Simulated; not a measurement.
# LaRu₂P₂ seen along its three axes

LaRu₂P₂ in the tetragonal space group I4/mmm, a = 3.992 Å and c = 10.524 Å. Cell and atoms were relaxed with LDA.

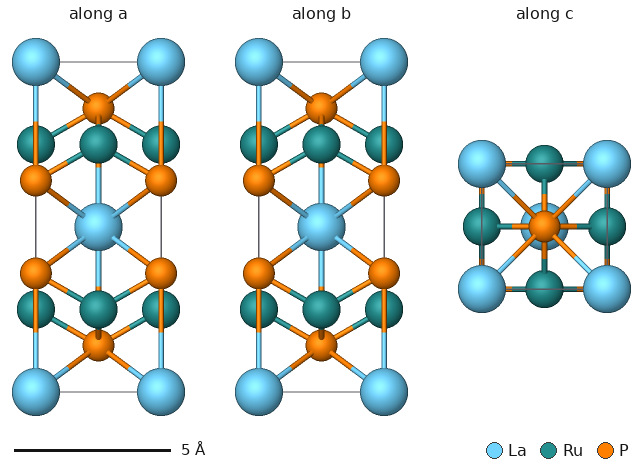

Down c the outline of the cell is a square, 3.99 Å on a side. The other two views show the cell's height c = 10.52 Å.

Atoms that lie behind one another merge in such a view: the 27 balls drawn show at 17 places down a, 17 places down b and 9 places down c.

The run (cell relaxation, LDA, LaP2Ru2, 5 atoms, k-mesh 18×18×18, cutoff 420 eV) took 1.9 min on 4 threads of Arm Neoverse V2, shared host.
